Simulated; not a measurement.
# BN: a line through a two-coordinate scan, part 2 of 2

How does the energy of BN (P4_2/mnm, No. 136; 8 atoms in the cell) vary with normal strain along z, at engineering shear strain xz = −10.5 %?

DFT PBEsol, scalar-relativistic, plane waves, PAW. The steps go on from the part before.

## 7. Changed: xc_grid 1

input.yaml

```yaml
crystal:
  lattice:
    - [4.3982250342, 0.0, -0.2309068143]
    - [0.0, 4.3982250342, 0.0]
    - [-0.1332467726, 0.0, 2.5380337638]
  atoms:
    - { symbol: B, position: [0.1741337327, 0.8258662673, 0.5] }
    - { symbol: B, position: [0.3258662673, 0.3258662673, 0.0] }
    - { symbol: B, position: [0.6741337327, 0.6741337327, 0.0] }
    - { symbol: B, position: [0.8258662673, 0.1741337327, 0.5] }
    - { symbol: "N", position: [0.8123909516, 0.8123909516, 0.5] }
    - { symbol: "N", position: [0.3123909516, 0.6876090484, 0.0] }
    - { symbol: "N", position: [0.6876090484, 0.3123909516, 0.0] }
    - { symbol: "N", position: [0.1876090484, 0.1876090484, 0.5] }
basis:
  ecutwfc: 520.0
  xc_grid: 1
kpoints:
  mp_grid: { grid: [6, 6, 10] }
hamiltonian:
  xc: pbesol
  pseudopotentials: { kind: paw, paw: { folder: soft_1 } }
scf:
  occupations: { method: gaussian, width: 0.05 }
output:
  forces: true
  eigenvalues: true
  stress: true
```

Launch:

```sh
$ dft run input.yaml --threads 2 --pin off --max-ram 4096MiB --backend cpu --events-out ev --progress --plain --runs-dir out
```

What it wrote, shortened:

```text
Warning: <dir> the record states the generating functional pbe (its physics header spells it `PBE`), which answers neither for hamiltonian.xc's functional nor for the pbesol family's — results may be inconsistent (PPs are generated against a specific XC)
[...]
Warning: RAYON_NUM_THREADS=2 ignored (pool sized by the plan → 2); use --threads N
[...]
Pseudopotentials: kind: paw
Pseudopotential: B, paw, valence charge 3, recommended cutoff 420 eV (normal), <dir>
Pseudopotential: N, paw, valence charge 5, recommended cutoff 420 eV (normal), <dir>
Functional definition: PBEsol
[...]
Crystal: 8 atoms, lattice volume = 48.961 Å³
Basis set: ecut = 520 eV, 1325 PW (Γ)
Bands: 24, of which v1, the nominal top of the filled ones, is band 16 counted from 1 (15 counted from 0)
Symmetry: 4 space group operations
Space group: P21/c (ITA 14), of the structure as read, at distance tolerance 3.7e-5 Å
k-points: 128 of 360
[...]
SCF iter   1: F=—  HF=-2136.824998 eV  |F-HF|=—  |Δ(HF+E_count)|=         —  Δρ=1.43e-1  dr2=8.47e0  ethr=3.10e-3  ⟨swp⟩=6.2  Hψ=14206  notcnv=0  defer=2
[...]
SCF iter   7: F=-2133.874800 eV  HF=-2133.874800 eV  |F-HF|=6.71e-9  |Δ(HF+E_count)|=   1.45e-7  Δρ=8.73e-6  dr2=1.56e-8  ethr=3.13e-10  ⟨swp⟩=9.6  Hψ=15087  notcnv=0
[...]
SCF converged after 7 iterations
Free energy (F): -2133.874800 eV
[...]
E sigma→0 (E₀):  -2133.874800 eV
Fermi energy:    13.073012 eV
[...]
--- Forces (eV/Å), atoms counted from 1 ---
  atom   1  B     -0.11333564     0.16109243    -0.43354292
  atom   2  B      0.11333564     0.16109243     0.43354292
  atom   3  B     -0.11333564    -0.16109243    -0.43354292
  atom   4  B      0.11333564    -0.16109243     0.43354292
  atom   5  N      0.11508901     0.25043837     0.73021120
  atom   6  N      0.11508901    -0.25043837     0.73021120
  atom   7  N     -0.11508901     0.25043837    -0.73021120
  atom   8  N     -0.11508901    -0.25043837    -0.73021120
[...]
--- Stress (GPa, compression-positive) ---
        4.053977       0.000000      36.948609
        0.000000       1.332948       0.000000
       36.948610       0.000000       2.834413
  P = ⅓ Tr σ = 2.7404 GPa (27.404 kbar)
--- Band table (eV; the first three rows and the last of 128) ---
[... band rows left out ...]
[...]
```

Run time: 11 s. Hardware: 2 threads of Arm Neoverse N1, shared host; peak memory 0.41 GiB.

```csv
run,ending,energy change,pressure (GPa),gap (eV),force (eV/Å),cycles,time
step 6,converged,0,2.7,4.41,0.78,7,11 s
variant,converged,0.0 meV/atom,2.7,4.41,0.78,7,11 s
```

Changing the numerical grids leaves the energy as it was (0.0 meV/atom).

## 8. Point (−10.5 %, 5.50 %)

input.yaml

```yaml
crystal:
  lattice:
    - [4.3982250342, 0.0, -0.2309068143]
    - [0.0, 4.3982250342, 0.0]
    - [-0.1332467726, 0.0, 2.6776256208]
  atoms:
    - { symbol: B, position: [0.1741337327, 0.8258662673, 0.5] }
    - { symbol: B, position: [0.3258662673, 0.3258662673, 0.0] }
    - { symbol: B, position: [0.6741337327, 0.6741337327, 0.0] }
    - { symbol: B, position: [0.8258662673, 0.1741337327, 0.5] }
    - { symbol: "N", position: [0.8123909516, 0.8123909516, 0.5] }
    - { symbol: "N", position: [0.3123909516, 0.6876090484, 0.0] }
    - { symbol: "N", position: [0.6876090484, 0.3123909516, 0.0] }
    - { symbol: "N", position: [0.1876090484, 0.1876090484, 0.5] }
basis:
  ecutwfc: 520.0
kpoints:
  mp_grid: { grid: [6, 6, 10] }
hamiltonian:
  xc: pbesol
  pseudopotentials: { kind: paw, paw: { folder: soft_1 } }
scf:
  occupations: { method: gaussian, width: 0.05 }
output:
  forces: true
  stress: true
  eigenvalues: true
  write_density: true
  write_potential: true
  elf: true
  volumetric_format: npy
```

Launch:

```sh
$ dft run input.yaml --threads 2 --pin off --max-ram 4096MiB --backend cpu --events-out ev --progress --plain --runs-dir out
```

What it wrote, shortened:

```text
Warning: <dir> the record states the generating functional pbe (its physics header spells it `PBE`), which answers neither for hamiltonian.xc's functional nor for the pbesol family's — results may be inconsistent (PPs are generated against a specific XC)
[...]
Warning: RAYON_NUM_THREADS=2 ignored (pool sized by the plan → 2); use --threads N
[...]
Pseudopotentials: kind: paw
Pseudopotential: B, paw, valence charge 3, recommended cutoff 420 eV (normal), <dir>
Pseudopotential: N, paw, valence charge 5, recommended cutoff 420 eV (normal), <dir>
Functional definition: PBEsol
[...]
Crystal: 8 atoms, lattice volume = 51.662 Å³
Basis set: ecut = 520 eV, 1387 PW (Γ), exchange–correlation on 72×72×40 points (8 copies of the dense FFT grid, shifted against one another)
Bands: 24, of which v1, the nominal top of the filled ones, is band 16 counted from 1 (15 counted from 0)
Symmetry: 4 space group operations
Space group: P21/c (ITA 14), of the structure as read, at distance tolerance 3.7e-5 Å
k-points: 128 of 360
[...]
SCF iter   8: F=-2133.539096 eV  HF=-2133.539096 eV  |F-HF|=3.77e-11  |Δ(HF+E_count)|=   2.57e-8  Δρ=1.68e-6  dr2=6.69e-10  ethr=9.31e-11  ⟨swp⟩=5.2  Hψ=15892  notcnv=0
[...]
SCF converged after 8 iterations
Free energy (F): -2133.539096 eV
[...]
E sigma→0 (E₀):  -2133.539096 eV
Fermi energy:    12.366139 eV
[...]
--- Forces (eV/Å), atoms counted from 1 ---
  atom   1  B     -0.04758298     0.07181769     0.03263020
  atom   2  B      0.04758298     0.07181769    -0.03263020
  atom   3  B     -0.04758298    -0.07181769     0.03263020
  atom   4  B      0.04758298    -0.07181769    -0.03263020
  atom   5  N     -0.11498582    -0.01624796     0.26160923
  atom   6  N     -0.11498582     0.01624796     0.26160923
  atom   7  N      0.11498582    -0.01624796    -0.26160923
  atom   8  N      0.11498582     0.01624796    -0.26160923
[...]
--- Stress (GPa, compression-positive) ---
       -1.020020       0.000000      32.887969
        0.000000      -3.712408       0.000000
       32.887969       0.000000     -43.362537
  P = ⅓ Tr σ = -16.0317 GPa (-160.317 kbar)
--- Band table (eV; the first three rows and the last of 128) ---
[... band rows left out ...]
[...]
```

Run time: 17 s. Hardware: 2 threads of Arm Neoverse N1, shared host; peak memory 0.43 GiB.

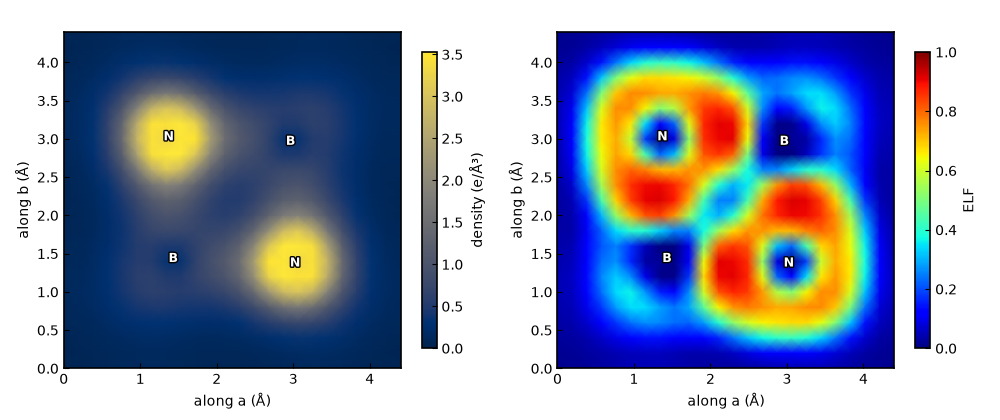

Density (left) and ELF (right) in a lattice plane of the grid's cell (edges 4.40 and 4.40 Å, at 0.000 of the third edge), which holds B and N. Only atoms in the plane are labelled. Both are smooth fields of the valence electrons: close to the nuclei they are not physical.

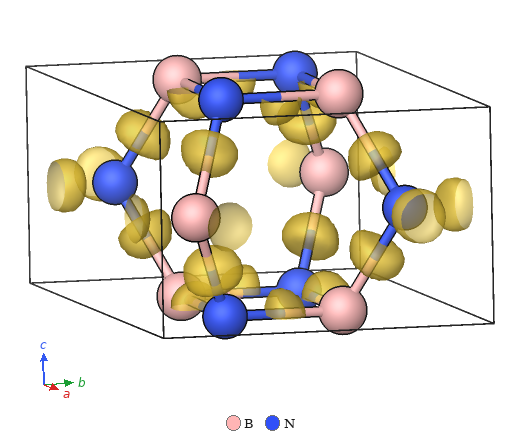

Surface of ELF = 0.85, drawn in one cell.

Maxima of ELF outside the ion cores: 0.92 on the B–N line, 0.7 Å from B.

Energy on the map's scale: 117 meV/atom.

## 9. Point (−10.5 %, 8.25 %)

input.yaml: that of step 8 with these lines changed.

```diff
@@ -4,3 +4,3 @@
     - [0.0, 4.3982250342, 0.0]
-    - [-0.1332467726, 0.0, 2.6776256208]
+    - [-0.1332467726, 0.0, 2.7474215493]
   atoms:
@@ -27,5 +27 @@
   eigenvalues: true
-  write_density: true
-  write_potential: true
-  elf: true
-  volumetric_format: npy
```

Launch:

```sh
$ dft run input.yaml --threads 2 --pin off --max-ram 4096MiB --backend cpu --events-out ev --progress --plain --runs-dir out
```

What it wrote, shortened:

```text
[...]
SCF converged after 8 iterations
Free energy (F): -2133.113588 eV
[...]
E sigma→0 (E₀):  -2133.113588 eV
Fermi energy:    12.019467 eV
[...]
--- Forces (eV/Å), atoms counted from 1 ---
  atom   1  B     -0.07996039     0.09493281     0.21788065
  atom   2  B      0.07996039     0.09493281    -0.21788065
  atom   3  B     -0.07996039    -0.09493281     0.21788065
  atom   4  B      0.07996039    -0.09493281    -0.21788065
  atom   5  N     -0.17008811    -0.08589279     0.07638321
  atom   6  N     -0.17008811     0.08589279     0.07638321
  atom   7  N      0.17008811    -0.08589279    -0.07638321
  atom   8  N      0.17008811     0.08589279    -0.07638321
[...]
--- Stress (GPa, compression-positive) ---
       -3.103189       0.000000      31.070685
        0.000000      -5.743637      -0.000000
       31.070685      -0.000000     -60.384359
  P = ⅓ Tr σ = -23.0771 GPa (-230.771 kbar)
--- Band table (eV; the first three rows and the last of 128) ---
  k-point 0: bands = ["-9.9720", "-5.8787", "-5.8123", "-5.7489", "0.6083", "0.8266", "2.8253", "2.8471", "3.9855", "4.2032", "6.6098", "6.9032", "8.6811", "9.0849", "9.5983", "9.8531", "14.3589", "14.8638", "16.9037", "17.4017", "18.0025", "18.6540", "18.9181"]
[...]
```

It took 14 s on 2 threads of Arm Neoverse N1, shared host; peak memory 0.43 GiB.

Energy on the map's scale: 170 meV/atom.

## 10. The run at (−10.5 %, 11.00 %)

input.yaml: that of step 9 with these lines changed.

```diff
@@ -4,3 +4,3 @@
     - [0.0, 4.3982250342, 0.0]
-    - [-0.1332467726, 0.0, 2.7474215493]
+    - [-0.1332467726, 0.0, 2.8172174778]
   atoms:
```

Launch:

```sh
$ dft run input.yaml --threads 2 --pin off --max-ram 4096MiB --backend cpu --events-out ev --progress --plain --runs-dir out
```

What it wrote, shortened:

```text
Warning: <dir> the record states the generating functional pbe (its physics header spells it `PBE`), which answers neither for hamiltonian.xc's functional nor for the pbesol family's — results may be inconsistent (PPs are generated against a specific XC)
[...]
Warning: RAYON_NUM_THREADS=2 ignored (pool sized by the plan → 2); use --threads N
[...]
Pseudopotentials: kind: paw
Pseudopotential: B, paw, valence charge 3, recommended cutoff 420 eV (normal), <dir>
Pseudopotential: N, paw, valence charge 5, recommended cutoff 420 eV (normal), <dir>
Functional definition: PBEsol
[...]
Crystal: 8 atoms, lattice volume = 54.362 Å³
Basis set: ecut = 520 eV, 1469 PW (Γ), exchange–correlation on 72×72×48 points (8 copies of the dense FFT grid, shifted against one another)
Bands: 24, of which v1, the nominal top of the filled ones, is band 16 counted from 1 (15 counted from 0)
Symmetry: 4 space group operations
Space group: P21/c (ITA 14), of the structure as read, at distance tolerance 3.8e-5 Å
k-points: 128 of 360
[...]
SCF iter   8: F=-2132.558250 eV  HF=-2132.558250 eV  |F-HF|=2.05e-11  |Δ(HF+E_count)|=   3.45e-8  Δρ=1.96e-6  dr2=1.10e-9  ethr=2.36e-10  ⟨swp⟩=1.9  Hψ=9559  notcnv=0
[...]
SCF converged after 8 iterations
Free energy (F): -2132.558250 eV
[...]
E sigma→0 (E₀):  -2132.558250 eV
Fermi energy:    11.458748 eV
[...]
--- Forces (eV/Å), atoms counted from 1 ---
  atom   1  B     -0.14577151     0.15270509     0.37579082
  atom   2  B      0.14577151     0.15270509    -0.37579082
  atom   3  B     -0.14577151    -0.15270509     0.37579082
  atom   4  B      0.14577151    -0.15270509    -0.37579082
  atom   5  N     -0.19486242    -0.12330194    -0.08063742
  atom   6  N     -0.19486242     0.12330194    -0.08063742
  atom   7  N      0.19486242    -0.12330194     0.08063742
  atom   8  N      0.19486242     0.12330194     0.08063742
[...]
--- Stress (GPa, compression-positive) ---
       -4.973416       0.000000      29.370770
        0.000000      -7.542883       0.000000
       29.370769       0.000000     -74.070690
  P = ⅓ Tr σ = -28.8623 GPa (-288.623 kbar)
--- Band table (eV; the first three rows and the last of 128) ---
[... band rows left out ...]
[...]
```

Wall time 14 s (2 threads of Arm Neoverse N1, shared host); peak memory 0.43 GiB.

On the map this point reads 239 meV/atom.

## 11. The line in numbers

What follows sums up all 2 parts.

| normal strain along z (%) | step | energy (meV/atom) | slope (meV/atom per %) | pressure (GPa) | band gap on the k-mesh (eV) | largest force on an atom (eV/Å) |
| --- | --- | --- | --- | --- | --- | --- |
| −11.00 | 3 | 397 | −64 | 68 | 4.20 | 2.96 |
| −8.25 | – | 249 | −44 | 47 | 4.32 | 2.24 |
| −5.50 | 4 | 151 | −28 | 30 | 4.42 | 1.64 |
| −2.75 | 5 | 95 | −14 | 15 | 4.43 | 1.16 |
| 0.00 | 6 | 75 | −2 | 3 | 4.41 | 0.78 |
| 2.75 | – | 83 | 8 | −8 | 4.38 | 0.49 |
| 5.50 | 8 | 117 | 16 | −16 | 4.36 | 0.29 |
| 8.25 | 9 | 170 | 23 | −23 | 4.33 | 0.25 |
| 11.00 | 10 | 239 | 28 | −29 | 3.87 | 0.43 |

Energies count from the relaxed crystal. Rows without a step come from runs not printed here or follow by symmetry. Slopes come from the forces (and the stress, where the cell changes), not from differences of energies.

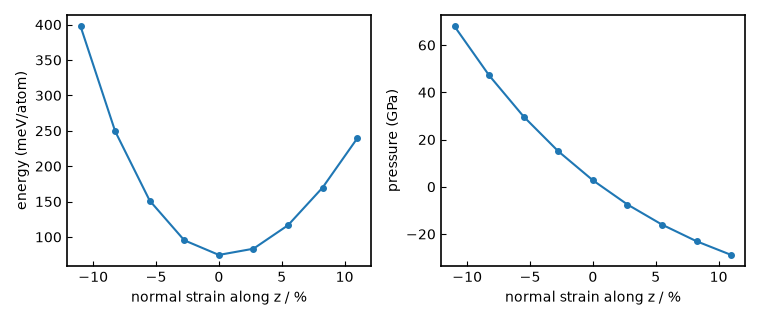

Energy and pressure along the line.

```csv
run,outcome
"step 7, run with xc_grid 1 (against step 6)",0.0 meV/atom
```

**Reading.** The lowest point computed on the line is at 0.00 %, 75 meV/atom from the zero. Energies and slopes round the minimum, fitted together, put the minimum at 0.481 %, with a curvature of about 3.8 meV/atom per %². Divided by the reference volume, that is a stiffness of about 980 GPa for this pattern of strain, with the ions clamped. The well is lopsided: two grid steps out, the energy rises by 77 meV/atom towards smaller values and 42 meV/atom towards larger ones. The highest point computed, at −11.00 %, lies 323 meV/atom above the lowest. This is one cut through a surface in two coordinates; the map's lowest point lies off it.

These are semilocal Kohn-Sham gaps, which aren't the measured quantity. Such gaps usually fall short of the measured ones.
